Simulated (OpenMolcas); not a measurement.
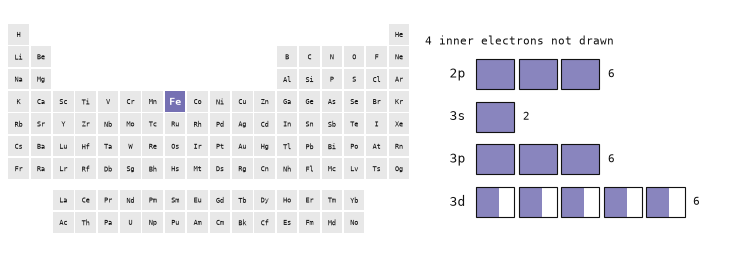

Left, the place of iron in the periodic table; right, the outer shells of the leading configuration of the lowest level: a box for each of the 2l + 1 orbitals, shaded by the share of the shell that is filled, with the electron count at the right.

# Run report: Fe²⁺, multiconfigurational calculation (part 1 of 2)

Fe²⁺, among 5 point charges of −1.5 e at 1.7 Å, square pyramid (C4v), axial distortion 1.04, whose field is part of the energies. Computed at this level: state-averaged CASSCF, active space 6 electrons in the shell 3d, basis ANO-RCC-VDZP, DKH2 scalar Hamiltonian, spin-orbit coupling by RASSI with atomic mean-field integrals (OpenMolcas).

**Input**
```
&GATEWAY
Coord
1

Fe 0.0 0.0 0.0
Basis=ANO-RCC-VDZP
Group=NoSym
NoMove
AngMom=0.0 0.0 0.0
AMFI
XField
5 Angstrom 0
1.700000 0.000000 0.000000 -1.500000
0.000000 1.700000 0.000000 -1.500000
-1.700000 0.000000 0.000000 -1.500000
0.000000 -1.700000 0.000000 -1.500000
0.000000 0.000000 1.768000 -1.500000
&SEWARD
&RASSCF
FileOrb=start.orb
Symmetry=1
Spin=5
nActEl=6 0 0
Inactive=9
Ras2=5
CIRoot=5 5 1
SDav=5
CIMx=300
Iter=120 100
PrWF=0.3
OrbListing=Nothing
MaxOrb=0
SupSym
1
10 10 11 12 13 14 23 24 25 26 27
>>> COPY $Project.JobIph JOB001
&RASSCF
FileOrb=start.orb
Symmetry=1
Spin=3
nActEl=6 0 0
Inactive=9
Ras2=5
CIRoot=45 45 1
SDav=45
CIMx=300
Iter=120 100
PrWF=0.3
OrbListing=Nothing
MaxOrb=0
SupSym
1
10 10 11 12 13 14 23 24 25 26 27
>>> COPY $Project.JobIph JOB002
&RASSCF
FileOrb=start.orb
Symmetry=1
Spin=1
nActEl=6 0 0
Inactive=9
Ras2=5
CIRoot=50 50 1
SDav=50
CIMx=300
Iter=120 100
PrWF=0.3
OrbListing=Nothing
MaxOrb=0
SupSym
1
10 10 11 12 13 14 23 24 25 26 27
>>> COPY $Project.JobIph JOB003
&RASSI
NrOfJobIphs=3 5 45 50
1 2 3 4 5
1 2 3 4 5 6 7 8 9 10 11 12 13 14 15 16 17 18 19 20 21 22 23 24 25 26 27
28 29 30 31 32 33 34 35 36 37 38 39 40 41 42 43 44 45
1 2 3 4 5 6 7 8 9 10 11 12 13 14 15 16 17 18 19 20 21 22 23 24 25 26 27
28 29 30 31 32 33 34 35 36 37 38 39 40 41 42 43 44 45 46 47 48 49 50
IphNames
JOB001
JOB002
JOB003
EJob
SpinOrbit
DIPRint=1.0
SOCoupling=1000.0
Subsets=2
Property=9
'ANGMOM' 1 'ANGMOM' 2 'ANGMOM' 3 'MLTPL  1' 1 'MLTPL  1' 2 'MLTPL  1' 3
'AMFI' 1 'AMFI' 2 'AMFI' 3
SOProperty=3
'ANGMOM' 1 'ANGMOM' 2 'ANGMOM' 3
```

The file start.orb holds starting orbitals from an earlier step. A driver script formed the levels outside the program, from RASSI's spin-orbit matrix and the active-space energies, averaged over the components of each term or state.

Hardware: 1 thread of Arm Neoverse V2, 24 GiB of memory available, shared host.

Command:
```bash
OMP_NUM_THREADS=1 MOLCAS_MEM=1689 MOLCAS_PROJECT=a pymolcas a.inp > a.log  # once for each step of the input, in one work folder
```

**Output (extracts)**
```
--- SEWARD ---
Basis set label: FE.ANO-RCC...5S4P2D1F.

      Electronic valence basis set:
      ------------------
      Associated Effective Charge  26.000000 au
      Associated Actual Charge     26.000000 au
      Nuclear Model: Point charge

      Shell  nPrim  nBasis  Cartesian Spherical Contaminant
         s      21       5        X
         p      15       4        X
         d      10       2                 X
         f       6       1                 X
                  Relativistic Douglas-Kroll-Hess integrals:
                    - DKH order of Hamiltonian: 2
                    - DKH order of Properties : 0
                  Atomic mean-field integrals
--- RASSCF ---
Wave function specifications:
      -----------------------------

      Number of closed shell electrons          18
      Number of electrons in active shells       6
      Max number of holes in RAS1 space          0
      Max nr of electrons in RAS3 space          0
      Number of inactive orbitals                9
      Number of active orbitals                  5
      Number of secondary orbitals              20
      Spin quantum number                      2.0
      State symmetry                             1
Orbital specifications:
      -----------------------

      Symmetry species                           1
                                                 a
      Frozen orbitals                            0
      Inactive orbitals                          9
      Active orbitals                            5
      RAS1 orbitals                              0
      RAS2 orbitals                              5
      RAS3 orbitals                              0
      Secondary orbitals                        20
      Deleted orbitals                           0
      Number of basis functions                 34
      Number of CSFs                             5
      Number of root(s) required                 5
      Iter CI   SX   CI       RASSCF       Energy    max ROT     max BLB   max BLB  Level Ln srch  Step   QN
          iter iter root      energy       change     param      element    value   shift minimum  type update
 Nr of preliminary CI iterations:   1
      Total energies have been shifted. Add                -1000.00 au
        1   1    7    0  -275.13228495    0.00E+00   1.20E-01*  14  27 1  2.11E-01*  0.00   0.00    SX    NO
        2   1    7    0  -275.15040177   -1.81E-02*  7.80E-02    9  22 1  1.69E-01*  0.00   0.00    SX    NO
        3   1    7    0  -275.15135319   -9.51E-04* -6.69E-02    7  20 1 -1.47E-01*  0.00   0.00    SX    NO
        4   1    7    0  -275.15573293   -4.38E-03*  6.43E-02    9  22 1  1.37E-01*  0.00   0.00    SX    NO
        5   1    7    0  -275.15587971   -1.47E-04*  2.80E-02    8  21 1 -1.31E-01*  0.00   0.50    LS   YES
        6   1    6    0  -275.17234988   -1.65E-02* -4.43E-03    7  20 1 -1.27E-02*  0.00   1.14    QN   YES
        7   1    5    0  -275.17259509   -2.45E-04*  3.08E-04    9  22 1  1.31E-03*  0.00   0.93    QN   YES
        8   1    4    0  -275.17259642   -1.33E-06* -2.12E-05    9  22 1  6.24E-05   0.00   1.01    QN   YES
        9   1    3    0  -275.17259642   -3.23E-09   5.29E-06    9  22 1  8.55E-06   0.00   1.20    QN   YES
      Convergence after  9 iterations
       10   1    3    0  -275.17259642   -9.78E-11   5.29E-06    8  21 1 -2.78E-07   0.00   1.20    QN   YES
      Natural orbitals and occupation numbers for root  1
      sym 1:   1.000000   2.000000   1.000000   1.000000   1.000000
      Natural orbitals and occupation numbers for root  2
      sym 1:   1.000000   1.000000   1.000000   2.000000   1.000000
      Natural orbitals and occupation numbers for root  3
      sym 1:   2.000000   1.000000   1.000000   1.000000   1.000000
::    RASSCF root number  1 Total energy:  -1275.19649143
::    RASSCF root number  2 Total energy:  -1275.19649143
::    RASSCF root number  3 Total energy:  -1275.17647084
::    RASSCF root number  4 Total energy:  -1275.16737150
::    RASSCF root number  5 Total energy:  -1275.12615692
--- RASSCF ---
Wave function specifications:
      -----------------------------

      Number of closed shell electrons          18
      Number of electrons in active shells       6
      Max number of holes in RAS1 space          0
      Max nr of electrons in RAS3 space          0
      Number of inactive orbitals                9
      Number of active orbitals                  5
      Number of secondary orbitals              20
      Spin quantum number                      1.0
      State symmetry                             1
Orbital specifications:
      -----------------------

      Symmetry species                           1
                                                 a
      Frozen orbitals                            0
      Inactive orbitals                          9
      Active orbitals                            5
      RAS1 orbitals                              0
      RAS2 orbitals                              5
      RAS3 orbitals                              0
      Secondary orbitals                        20
      Deleted orbitals                           0
      Number of basis functions                 34
      Number of CSFs                            45
      Number of root(s) required                45
      Iter CI   SX   CI       RASSCF       Energy    max ROT     max BLB   max BLB  Level Ln srch  Step   QN
          iter iter root      energy       change     param      element    value   shift minimum  type update
 Nr of preliminary CI iterations:   1
      Total energies have been shifted. Add                -1000.00 au
        1   1    4    0  -275.01897195    0.00E+00  -1.34E-02   14  27 1 -2.10E-02*  0.00   0.00    SX    NO
        2   1    6    0  -275.01929366   -3.22E-04* -1.09E-02    7  22 1 -2.65E-02*  0.00   0.00    SX    NO
        3   1    6    0  -275.01931672   -2.31E-05* -1.12E-02    9  21 1  2.22E-02*  0.00   0.00    SX    NO
        4   1    6    0  -275.01931551    1.21E-06*  1.11E-02    7  22 1 -2.28E-02*  0.00   0.00    SX    NO
        5   1    6    0  -275.01932988   -1.44E-05* -5.38E-03    9  21 1  2.25E-02*  0.00   0.50    LS   YES
        6   1    5    0  -275.01981660   -4.87E-04*  1.21E-04    8  20 1  5.43E-04*  0.00   1.02    QN   YES
        7   1    3    0  -275.01981686   -2.60E-07* -1.53E-06    9  21 1  5.83E-06   0.00   1.01    QN   YES
        8   1    2    0  -275.01981686   -2.39E-11   1.45E-07    7  19 1  2.19E-07   0.00   1.03    QN   YES
      Convergence after  8 iterations
        9   1    2    0  -275.01981686   -2.27E-13   1.45E-07   13  26 1  4.43E-08   0.00   1.03    QN   YES
      Natural orbitals and occupation numbers for root  1
      sym 1:   0.124799   1.886335   1.084215   1.011597   1.893054
      Natural orbitals and occupation numbers for root  2
      sym 1:   0.124799   1.893054   1.886335   1.084215   1.011597
      Natural orbitals and occupation numbers for root  3
      sym 1:   0.216442   1.825691   1.000125   1.825691   1.132051
::    RASSCF root number  1 Total energy:  -1275.11277878
::    RASSCF root number  2 Total energy:  -1275.11277878
::    RASSCF root number  3 Total energy:  -1275.11143757
::    RASSCF root number  4 Total energy:  -1275.09979826
::    RASSCF root number  5 Total energy:  -1275.09384685
::    RASSCF root number  6 Total energy:  -1275.09166666
::    RASSCF root number  7 Total energy:  -1275.09166666
::    RASSCF root number  8 Total energy:  -1275.08813988
::    RASSCF root number  9 Total energy:  -1275.08808361
::    RASSCF root number 10 Total energy:  -1275.08808361
::    RASSCF root number 11 Total energy:  -1275.07596327
::    RASSCF root number 12 Total energy:  -1275.07596327
::    RASSCF root number 13 Total energy:  -1275.07196492
::    RASSCF root number 14 Total energy:  -1275.06519132
::    RASSCF root number 15 Total energy:  -1275.06404987
::    RASSCF root number 16 Total energy:  -1275.06404987
::    RASSCF root number 17 Total energy:  -1275.06254838
::    RASSCF root number 18 Total energy:  -1275.06210491
::    RASSCF root number 19 Total energy:  -1275.05450079
::    RASSCF root number 20 Total energy:  -1275.05450079
::    RASSCF root number 21 Total energy:  -1275.04737179
::    RASSCF root number 22 Total energy:  -1275.04724373
::    RASSCF root number 23 Total energy:  -1275.04631717
::    RASSCF root number 24 Total energy:  -1275.04631717
::    RASSCF root number 25 Total energy:  -1275.03397999
::    RASSCF root number 26 Total energy:  -1275.03065324
::    RASSCF root number 27 Total energy:  -1275.02334246
::    RASSCF root number 28 Total energy:  -1275.02014298
::    RASSCF root number 29 Total energy:  -1275.01813765
::    RASSCF root number 30 Total energy:  -1275.01813765
--- RASSCF ---
Wave function specifications:
      -----------------------------

      Number of closed shell electrons          18
      Number of electrons in active shells       6
      Max number of holes in RAS1 space          0
      Max nr of electrons in RAS3 space          0
      Number of inactive orbitals                9
      Number of active orbitals                  5
      Number of secondary orbitals              20
      Spin quantum number                      0.0
      State symmetry                             1
Orbital specifications:
      -----------------------

      Symmetry species                           1
                                                 a
      Frozen orbitals                            0
      Inactive orbitals                          9
      Active orbitals                            5
      RAS1 orbitals                              0
      RAS2 orbitals                              5
      RAS3 orbitals                              0
      Secondary orbitals                        20
      Deleted orbitals                           0
      Number of basis functions                 34
      Number of CSFs                            50
      Number of root(s) required                50
      Iter CI   SX   CI       RASSCF       Energy    max ROT     max BLB   max BLB  Level Ln srch  Step   QN
          iter iter root      energy       change     param      element    value   shift minimum  type update
 Nr of preliminary CI iterations:   1
      Total energies have been shifted. Add                -1000.00 au
        1   1    4    0  -274.94384727    0.00E+00  -6.35E-03   11  24 1 -8.71E-03*  0.00   0.00    SX    NO
        2   1    6    0  -274.94392607   -7.88E-05*  5.26E-03    7  22 1 -1.32E-02*  0.00   0.00    SX    NO
        3   1    6    0  -274.94392938   -3.31E-06*  5.43E-03    8  20 1  1.11E-02*  0.00   0.00    SX    NO
        4   1    6    0  -274.94392873    6.45E-07*  5.39E-03    7  22 1 -1.15E-02*  0.00   0.00    SX    NO
        5   1    6    0  -274.94392998   -1.24E-06*  5.26E-03    7  22 1  1.14E-02*  0.00   0.50    SX   YES
        6   1    6    0  -274.94394084   -1.09E-05*  2.54E-03    7  22 1 -1.08E-02*  0.00   0.51    LS   YES
        7   1    4    0  -274.94405562   -1.15E-04* -3.14E-05    7  22 1 -1.09E-04*  0.00   1.01    QN   YES
        8   1    3    0  -274.94405564   -1.48E-08* -2.23E-07    9  21 1  2.31E-06   0.00   1.00    QN   YES
        9   1    2    0  -274.94405564    6.82E-13  -4.76E-08    7  22 1  2.99E-07   0.00   0.23    QN   YES
      Convergence after  9 iterations
       10   1    2    0  -274.94405564    9.09E-13  -4.76E-08    7  22 1  8.38E-08   0.00   0.23    QN   YES
      Natural orbitals and occupation numbers for root  1
      sym 1:   0.164126   1.930068   1.902599   0.073139   1.930068
      Natural orbitals and occupation numbers for root  2
      sym 1:   0.996240   1.917974   1.891187   0.129624   1.064974
      Natural orbitals and occupation numbers for root  3
      sym 1:   0.996240   1.064974   1.891187   0.129624   1.917974
::    RASSCF root number  1 Total energy:  -1275.07825395
::    RASSCF root number  2 Total energy:  -1275.06396103
::    RASSCF root number  3 Total energy:  -1275.06396103
::    RASSCF root number  4 Total energy:  -1275.05496769
::    RASSCF root number  5 Total energy:  -1275.04676364
::    RASSCF root number  6 Total energy:  -1275.04194477
::    RASSCF root number  7 Total energy:  -1275.04170528
::    RASSCF root number  8 Total energy:  -1275.04170528
::    RASSCF root number  9 Total energy:  -1275.04119299
::    RASSCF root number 10 Total energy:  -1275.03052601
::    RASSCF root number 11 Total energy:  -1275.02870467
::    RASSCF root number 12 Total energy:  -1275.02870467
::    RASSCF root number 13 Total energy:  -1275.02516361
::    RASSCF root number 14 Total energy:  -1275.01920458
::    RASSCF root number 15 Total energy:  -1275.00998245
::    RASSCF root number 16 Total energy:  -1275.00736891
::    RASSCF root number 17 Total energy:  -1275.00393171
::    RASSCF root number 18 Total energy:  -1275.00393171
::    RASSCF root number 19 Total energy:  -1275.00289272
::    RASSCF root number 20 Total energy:  -1275.00250389
::    RASSCF root number 21 Total energy:  -1274.99977471
::    RASSCF root number 22 Total energy:  -1274.99977471
::    RASSCF root number 23 Total energy:  -1274.99024729
::    RASSCF root number 24 Total energy:  -1274.98069518
::    RASSCF root number 25 Total energy:  -1274.98069518
::    RASSCF root number 26 Total energy:  -1274.97858878
::    RASSCF root number 27 Total energy:  -1274.97439644
::    RASSCF root number 28 Total energy:  -1274.95965686
::    RASSCF root number 29 Total energy:  -1274.95965686
::    RASSCF root number 30 Total energy:  -1274.94641574
```

(Continued in part 2.) Outcome of the run: converged.

Timing: the OpenMolcas run behind this needed 21 s of wall time on one thread of Arm Neoverse V2. The machine was shared with other jobs.
